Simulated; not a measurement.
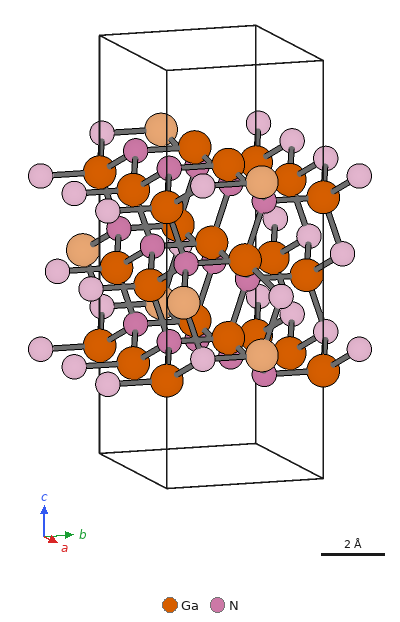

*The structure as given in the input (ball-and-stick view of the 2 × 1 repeat of the cell, with the vacuum cut short, seen slightly off an axis; neighbours outside the cell are drawn fainter). An atom can appear more than once, as a periodic image.*

**GaN: geometry relaxation (part 1 of 3)**

The run: geometry relaxation of GaN (slab, 12 atoms in the cell). Method and program: DFT RPBE, scalar-relativistic, plane waves, PAW, no spin polarisation.

The structure derives from an entry of the Crystallography Open Database. The input holds or restrains some coordinates. Forces given for the steps count only the free coordinates.

### Input file
```yaml
crystal:
  lattice:
    - [3.2441795723, 0.0, 0.0]
    - [0.0, 5.2826138122, 0.0]
    - [0.0, 0.0, 23.5555978227]
  atoms:
    - { symbol: Ga, position: [0.0, 0.0009668939, 0.3608484091] }
    - { symbol: "N", position: [0.0, 0.6240331061, 0.3608484091] }
    - { symbol: Ga, position: [0.5, 0.5009668939, 0.4006060065] }
    - { symbol: "N", position: [0.5, 0.1240331061, 0.4006060065] }
    - { symbol: Ga, position: [0.5, 0.0009668939, 0.4801212013] }
    - { symbol: "N", position: [0.5, 0.6240331061, 0.4801212013] }
    - { symbol: Ga, position: [0.0, 0.5009668939, 0.5198787987] }
    - { symbol: "N", position: [0.0, 0.1240331061, 0.5198787987] }
    - { symbol: Ga, position: [0.0, 0.0009668939, 0.5993939935] }
    - { symbol: "N", position: [0.0, 0.6240331061, 0.5993939935] }
    - { symbol: Ga, position: [0.5, 0.5009668939, 0.6391515909] }
    - { symbol: "N", position: [0.5, 0.1240331061, 0.6391515909] }
basis:
  ecutwfc: 420
kpoints:
  mp_grid: { grid: [8, 5, 1] }
hamiltonian:
  xc: rpbe
scf:
  occupations: { method: gaussian, width: 0.05 }
output:
  forces: true
  eigenvalues: true
  write_density: true
  write_potential: true
  elf: true
  volumetric_format: npy
relax:
  adjacent_minimum: "off"
  f_tol: 0.03
  max_steps: 70
  constraints: [{ sites: [0, 1, 2, 3, 4, 5] }]
efield:
  axis: 3
  dipole_correction: true
```

Launched with:
```bash
dft run input.yaml --threads 2 --pin off --max-ram 5120MiB --backend cpu --events-out ev --progress --plain --runs-dir out
```

### Log
```
Engine: dft, aarch64-unknown-linux-gnu
Pseudopotentials: kind: paw
Pseudopotential: Ga, paw, valence charge 13, recommended cutoff 420 eV (normal), Ga.paw
Pseudopotential: N, paw, valence charge 5, recommended cutoff 420 eV (normal), N.paw
Functional definition: RPBE
  parameter kappa = 0.804
  parameter beta = 0.06672455060314922
  exchange = rpbe_x(kappa = kappa, mu = beta*pi^2/3)
  correlation = pbe_c(beta = beta)
Crystal: 12 atoms, lattice volume = 403.690 Å³
Basis set: ecut = 420 eV, 7929 PW (Γ), exchange–correlation on 48×72×320 points (8 copies of the dense FFT grid, shifted against one another)
Bands: 66, of which v1, the nominal top of the filled ones, is band 54 counted from 1 (53 counted from 0)
Symmetry: 2 space group operations
k-points: 15 of 40 (time reversal used)
Non-local potential: Ga, projectors of the file, l = 0: 2, l = 1: 2, l = 2: 3, l = 3: 1
Non-local potential: N, projectors of the file, l = 0: 2, l = 1: 2, l = 2: 1
PAW form: soft (Blöchl's): semilocal exchange-correlation on the pseudo side does not see the compensation charge
PAW frozen core: Ga, regenerated for the run's functional, and the local potential with it (the file was generated under x = pbe(κ = 0.804, μ = 0.2195149727645171), c = pbe(β = 0.06672455060314922))
PAW frozen core: N, regenerated for the run's functional, and the local potential with it (the file was generated under x = pbe(κ = 0.804, μ = 0.2195149727645171), c = pbe(β = 0.06672455060314922))
PAW one-centre angular grid: Ga, 590 points (default); XC on 64 Gauss nodes
PAW one-centre angular grid: N, 110 points (default); XC on 64 Gauss nodes
Initial density: superposition of atomic densities (neutral atoms: chi_scale 0, normalization atom), corrected by the library's trained network
Initial wavefunctions: pseudopotential atomic-orbital guess
Functional: x = rpbe, c = pbe(β = 0.06672455060314922)
SCF iter   1: F=—  HF=-25045.773510 eV  |F-HF|=—  |Δ(HF+E_count)|=         —  Δρ=2.86e-3  dr2=4.70e-2  ethr=1.77e-3  p=0.000 e·Å  D=1.25e-15 V/Å  ΔV_dip=-0.00 eV  dr2_dipole=6.56e-10  V_vac-E_F(+/−)=4.63/4.63 eV  ⟨swp⟩=6.9  Hψ=4104  notcnv=0  defer=27
efield: sawtooth ramp at fractional position 0.9500 (placed from the atoms, in the widest stretch of the axis that holds none; the zero of the levels goes with the place), width 0.1000; the density the first Hamiltonian is built on has a dipole p = 0.000 e·Å; the dipole correction subtracts the counter field D = 1.25e-15 V/Å, which shifts the + side's vacuum level by -0.00 eV against the − side's; the planar-averaged density in the ramp window peaks in size at 2.2e-5 e/Å³
preconditioner: auto → Resta (q_TF=auto, 2.190 Å⁻¹)  ε∞=2.6  [insulator: Δε(μ)=0.303 eV  Ē_g=15.163 eV  σ=0.050 eV  W_gap=1.00  n_scr=56 (ndim 8)  ℏωp=19.2 eV  f_vac=0.595  D(μ)=0.00/eV (n_scr^D=0)  ε∞_Penn≈2.6  vacuum switching on, ρ_ref=1.7e-2 e/Å³]
SCF iter   2: F=—  HF=-25045.767858 eV  |F-HF|=—  |Δ(HF+E_count)|=   5.65e-3  Δρ=1.58e-3  dr2=8.81e-3  ethr=4.35e-5  p=0.000 e·Å  D=6.23e-6 V/Å  ΔV_dip=-0.00 eV  dr2_dipole=1.32e-9  V_vac-E_F(+/−)=4.72/4.72 eV  ⟨swp⟩=2.5  Hψ=2055  notcnv=0  defer=84
SCF iter   3: F=—  HF=-25045.767850 eV  |F-HF|=—  |Δ(HF+E_count)|=   8.04e-6  Δρ=8.57e-4  dr2=3.41e-3  ethr=8.16e-6  p=-0.000 e·Å  D=-8.42e-7 V/Å  ΔV_dip=0.00 eV  dr2_dipole=3.13e-10  V_vac-E_F(+/−)=4.73/4.73 eV  ⟨swp⟩=2.0  Hψ=1256  notcnv=0  defer=84
SCF iter   4: F=—  HF=-25045.768028 eV  |F-HF|=—  |Δ(HF+E_count)|=   1.77e-4  Δρ=4.11e-4  dr2=5.20e-4  ethr=3.15e-6  p=0.000 e·Å  D=7.05e-7 V/Å  ΔV_dip=-0.00 eV  dr2_dipole=1.23e-10  V_vac-E_F(+/−)=4.74/4.74 eV  ⟨swp⟩=2.1  Hψ=1226  notcnv=0  defer=84
SCF iter   5: F=—  HF=-25045.768109 eV  |F-HF|=—  |Δ(HF+E_count)|=   8.11e-5  Δρ=9.57e-5  dr2=4.29e-5  ethr=4.82e-7  p=-0.000 e·Å  D=-9.80e-7 V/Å  ΔV_dip=0.00 eV  dr2_dipole=1.16e-10  V_vac-E_F(+/−)=4.75/4.75 eV  ⟨swp⟩=2.7  Hψ=1939  notcnv=0  defer=84
SCF iter   6: F=-25045.768143 eV  HF=-25045.768135 eV  |F-HF|=7.63e-6  |Δ(HF+E_count)|=   2.67e-5  Δρ=3.99e-5  dr2=5.47e-6  ethr=2.08e-8  p=0.000 e·Å  D=1.02e-6 V/Å  ΔV_dip=-0.00 eV  dr2_dipole=1.32e-10  V_vac-E_F(+/−)=4.75/4.75 eV  ⟨swp⟩=24.1  Hψ=11337  notcnv=0
SCF 1 converged in 6 iterations: F = -25045.768143 eV  dr2 = 5.47e-6
  greatest PAW one-centre occupation: 0.995 electrons in one spin orbital (limit 2), on the Ga atom at site 8 (counted from 0), in its partial waves of l = 2
relax step   1: F+E_penalty+E_count = -25045.76814290 eV  Δ(F+E_penalty+E_count) = +0.000e0 eV  max|allowed force component| = 2.013e0 eV/Å  Δτ_max = 0.0000 Å  (6 SCF iters, dr2 threshold 2.25e-5 eV, accepted)
Initial density: handed on by an earlier stage of this run
Initial wavefunctions: those handed on with the density
iter 1 solved again at ethr=1.09e-4 eV; its pass at ethr=3.10e-3 eV (dr2=1.18e-1 eV) is discarded
SCF iter   1: F=—  HF=-25046.190892 eV  |F-HF|=—  |Δ(HF+E_count)|=         —  Δρ=8.35e-3  dr2=1.19e-1  ethr=1.09e-4  p=-0.000 e·Å  D=-1.09e-6 V/Å  ΔV_dip=0.00 eV  dr2_dipole=9.99e-4  V_vac-E_F(+/−)=4.68/4.68 eV  ⟨swp⟩=1.9  Hψ=3918  notcnv=0  defer=71
efield: sawtooth ramp at fractional position 0.9500 (handed on by an earlier solve), width 0.1000; the density the first Hamiltonian is built on has a dipole p = -0.000 e·Å; the dipole correction subtracts the counter field D = -1.09e-6 V/Å, which shifts the + side's vacuum level by +0.00 eV against the − side's; the planar-averaged density in the ramp window peaks in size at 5.1e-6 e/Å³
preconditioner: auto → Resta (q_TF=auto, 2.190 Å⁻¹)  ε∞=2.6  [insulator: Δε(μ)=0.550 eV  Ē_g=15.289 eV  σ=0.050 eV  W_gap=1.00  n_scr=56 (ndim 8)  ℏωp=19.2 eV  f_vac=0.601  D(μ)=0.00/eV (n_scr^D=0)  ε∞_Penn≈2.6  vacuum switching on, ρ_ref=1.7e-2 e/Å³]
SCF iter   2: F=—  HF=-25046.166329 eV  |F-HF|=—  |Δ(HF+E_count)|=   2.46e-2  Δρ=3.75e-3  dr2=2.17e-2  ethr=1.09e-4  p=0.010 e·Å  D=4.69e-3 V/Å  ΔV_dip=-0.11 eV  dr2_dipole=4.47e-4  V_vac-E_F(+/−)=4.60/4.71 eV  ⟨swp⟩=2.4  Hψ=1781  notcnv=0  defer=71
SCF iter   3: F=—  HF=-25046.165213 eV  |F-HF|=—  |Δ(HF+E_count)|=   1.12e-3  Δρ=1.54e-3  dr2=7.43e-3  ethr=2.01e-5  p=-0.006 e·Å  D=-2.85e-3 V/Å  ΔV_dip=0.07 eV  dr2_dipole=1.66e-5  V_vac-E_F(+/−)=4.77/4.70 eV  ⟨swp⟩=2.0  Hψ=1847  notcnv=0  defer=73
SCF iter   4: F=—  HF=-25046.164856 eV  |F-HF|=—  |Δ(HF+E_count)|=   3.57e-4  Δρ=5.03e-4  dr2=1.50e-3  ethr=6.88e-6  p=-0.008 e·Å  D=-3.69e-3 V/Å  ΔV_dip=0.09 eV  dr2_dipole=1.68e-5  V_vac-E_F(+/−)=4.79/4.70 eV  ⟨swp⟩=2.0  Hψ=1699  notcnv=0  defer=73
SCF iter   5: F=—  HF=-25046.164731 eV  |F-HF|=—  |Δ(HF+E_count)|=   1.25e-4  Δρ=1.51e-4  dr2=1.08e-4  ethr=1.39e-6  p=-0.007 e·Å  D=-3.10e-3 V/Å  ΔV_dip=0.07 eV  dr2_dipole=4.35e-6  V_vac-E_F(+/−)=4.78/4.71 eV  ⟨swp⟩=2.0  Hψ=1208  notcnv=0  defer=73
SCF iter   6: F=-25046.164744 eV  HF=-25046.164770 eV  |F-HF|=2.59e-5  |Δ(HF+E_count)|=   3.87e-5  Δρ=9.31e-5  dr2=3.88e-5  ethr=9.26e-8  p=-0.008 e·Å  D=-3.56e-3 V/Å  ΔV_dip=0.08 eV  dr2_dipole=1.91e-7  V_vac-E_F(+/−)=4.79/4.70 eV  ⟨swp⟩=23.1  Hψ=11143  notcnv=0
SCF 2 converged in 6 iterations: F = -25046.164744 eV  dr2 = 3.88e-5
  greatest PAW one-centre occupation: 0.996 electrons in one spin orbital (limit 2), on the Ga atom at site 8 (counted from 0), in its partial waves of l = 2
relax step   2: F+E_penalty+E_count = -25046.16474390 eV  Δ(F+E_penalty+E_count) = -3.966e-1 eV  max|allowed force component| = 1.004e0 eV/Å  Δτ_max = 0.1965 Å  (6 SCF iters, dr2 threshold 1.00e-4 eV, accepted)
SCF iter   1: F=—  HF=-25046.315385 eV  |F-HF|=—  |Δ(HF+E_count)|=         —  Δρ=6.75e-3  dr2=9.39e-2  ethr=6.12e-4  p=-0.008 e·Å  D=-3.56e-3 V/Å  ΔV_dip=0.08 eV  dr2_dipole=1.27e-3  V_vac-E_F(+/−)=4.76/4.68 eV  ⟨swp⟩=4.0  Hψ=2726  notcnv=0  defer=64
efield: sawtooth ramp at fractional position 0.9500 (handed on by an earlier solve), width 0.1000; the density the first Hamiltonian is built on has a dipole p = -0.008 e·Å; the dipole correction subtracts the counter field D = -3.56e-3 V/Å, which shifts the + side's vacuum level by +0.08 eV against the − side's; the planar-averaged density in the ramp window peaks in size at 8.8e-6 e/Å³
preconditioner: auto → Resta (q_TF=auto, 2.190 Å⁻¹)  ε∞=2.6  [insulator: Δε(μ)=0.593 eV  Ē_g=15.359 eV  σ=0.050 eV  W_gap=1.00  n_scr=56 (ndim 8)  ℏωp=19.2 eV  f_vac=0.604  D(μ)=0.00/eV (n_scr^D=0)  ε∞_Penn≈2.6  vacuum switching on, ρ_ref=1.7e-2 e/Å³]
SCF iter   2: F=—  HF=-25046.297052 eV  |F-HF|=—  |Δ(HF+E_count)|=   1.83e-2  Δρ=3.03e-3  dr2=2.40e-2  ethr=8.69e-5  p=-0.024 e·Å  D=-1.09e-2 V/Å  ΔV_dip=0.26 eV  dr2_dipole=1.13e-3  V_vac-E_F(+/−)=4.90/4.65 eV  ⟨swp⟩=2.8  Hψ=2024  notcnv=0  defer=76
SCF iter   3: F=—  HF=-25046.295343 eV  |F-HF|=—  |Δ(HF+E_count)|=   1.71e-3  Δρ=1.67e-3  dr2=8.15e-3  ethr=2.23e-5  p=-0.011 e·Å  D=-4.96e-3 V/Å  ΔV_dip=0.12 eV  dr2_dipole=8.61e-4  V_vac-E_F(+/−)=4.79/4.67 eV  ⟨swp⟩=2.0  Hψ=1708  notcnv=0  defer=76
SCF iter   4: F=—  HF=-25046.294845 eV  |F-HF|=—  |Δ(HF+E_count)|=   4.99e-4  Δρ=3.65e-4  dr2=5.16e-4  ethr=7.54e-6  p=-0.022 e·Å  D=-9.72e-3 V/Å  ΔV_dip=0.23 eV  dr2_dipole=1.28e-5  V_vac-E_F(+/−)=4.89/4.66 eV  ⟨swp⟩=2.0  Hψ=1660  notcnv=0  defer=76
SCF iter   5: F=—  HF=-25046.294947 eV  |F-HF|=—  |Δ(HF+E_count)|=   1.02e-4  Δρ=1.86e-4  dr2=1.75e-4  ethr=4.78e-7  p=-0.021 e·Å  D=-9.44e-3 V/Å  ΔV_dip=0.22 eV  dr2_dipole=4.77e-6  V_vac-E_F(+/−)=4.88/4.66 eV  ⟨swp⟩=2.1  Hψ=1774  notcnv=0  defer=76
SCF iter   6: F=-25046.294924 eV  HF=-25046.294957 eV  |F-HF|=3.31e-5  |Δ(HF+E_count)|=   9.97e-6  Δρ=9.79e-5  dr2=4.89e-5  ethr=5.84e-8  p=-0.022 e·Å  D=-9.77e-3 V/Å  ΔV_dip=0.23 eV  dr2_dipole=9.56e-8  V_vac-E_F(+/−)=4.89/4.66 eV  ⟨swp⟩=23.5  Hψ=10812  notcnv=0
SCF 3 converged in 6 iterations: F = -25046.294924 eV  dr2 = 4.89e-5
relax step   3: F+E_penalty+E_count = -25046.29492405 eV  Δ(F+E_penalty+E_count) = -1.302e-1 eV  max|allowed force component| = 6.193e-1 eV/Å  Δτ_max = 0.1485 Å  (6 SCF iters, dr2 threshold 6.30e-5 eV, accepted)
SCF iter   1: F=—  HF=-25046.318536 eV  |F-HF|=—  |Δ(HF+E_count)|=         —  Δρ=4.09e-3  dr2=4.41e-2  ethr=3.30e-4  p=-0.022 e·Å  D=-9.77e-3 V/Å  ΔV_dip=0.23 eV  dr2_dipole=2.74e-3  V_vac-E_F(+/−)=4.89/4.66 eV  ⟨swp⟩=4.6  Hψ=2381  notcnv=0  defer=86
efield: sawtooth ramp at fractional position 0.9500 (handed on by an earlier solve), width 0.1000; the density the first Hamiltonian is built on has a dipole p = -0.022 e·Å; the dipole correction subtracts the counter field D = -9.77e-3 V/Å, which shifts the + side's vacuum level by +0.23 eV against the − side's; the planar-averaged density in the ramp window peaks in size at 1.0e-5 e/Å³
preconditioner: auto → Resta (q_TF=auto, 2.190 Å⁻¹)  ε∞=2.6  [insulator: Δε(μ)=0.626 eV  Ē_g=15.380 eV  σ=0.050 eV  W_gap=1.00  n_scr=56 (ndim 8)  ℏωp=19.2 eV  f_vac=0.604  D(μ)=0.00/eV (n_scr^D=0)  ε∞_Penn≈2.6  vacuum switching on, ρ_ref=1.7e-2 e/Å³]
SCF iter   2: F=—  HF=-25046.308009 eV  |F-HF|=—  |Δ(HF+E_count)|=   1.05e-2  Δρ=1.90e-3  dr2=6.88e-3  ethr=4.09e-5  p=0.002 e·Å  D=7.73e-4 V/Å  ΔV_dip=-0.02 eV  dr2_dipole=2.05e-5  V_vac-E_F(+/−)=4.66/4.68 eV  ⟨swp⟩=2.1  Hψ=1509  notcnv=0  defer=86
SCF iter   3: F=—  HF=-25046.307310 eV  |F-HF|=—  |Δ(HF+E_count)|=   6.99e-4  Δρ=7.22e-4  dr2=1.83e-3  ethr=6.37e-6  p=-0.002 e·Å  D=-1.01e-3 V/Å  ΔV_dip=0.02 eV  dr2_dipole=4.68e-5  V_vac-E_F(+/−)=4.69/4.66 eV  ⟨swp⟩=2.0  Hψ=1669  notcnv=0  defer=86
SCF iter   4: F=—  HF=-25046.307176 eV  |F-HF|=—  |Δ(HF+E_count)|=   1.34e-4  Δρ=3.00e-4  dr2=3.91e-4  ethr=1.69e-6  p=-0.000 e·Å  D=-6.60e-5 V/Å  ΔV_dip=0.00 eV  dr2_dipole=6.49e-7  V_vac-E_F(+/−)=4.67/4.67 eV  ⟨swp⟩=2.7  Hψ=1694  notcnv=0  defer=86
SCF iter   5: F=-25046.307143 eV  HF=-25046.307151 eV  |F-HF|=7.20e-6  |Δ(HF+E_count)|=   2.56e-5  Δρ=9.51e-5  dr2=3.57e-5  ethr=8.84e-8  p=0.000 e·Å  D=1.35e-4 V/Å  ΔV_dip=-0.00 eV  dr2_dipole=2.40e-7  V_vac-E_F(+/−)=4.66/4.67 eV  ⟨swp⟩=23.1  Hψ=11358  notcnv=0
SCF 4 converged in 5 iterations: F = -25046.307143 eV  dr2 = 3.57e-5
  Residual-converged pass: ⟨swp⟩=1.0  Hψ=1050  notcnv=0  max |occ|·‖R‖ = 7.0e-9 eV (tolerance 1.0e-8 eV)  dr2=3.57e-5  dr2_onsite=4.19e-6  max |Δocc| = 1.6e-27
  greatest PAW one-centre occupation: 0.996 electrons in one spin orbital (limit 2), on the Ga atom at site 2 (counted from 0), in its partial waves of l = 2
```

The RPBE relaxation behind this (12 atoms in its input) needed 2.7 min on 2 threads of Arm Neoverse V2, with a peak memory of 0.81 GiB. The host was shared, so the time is rough. The program was a development build.
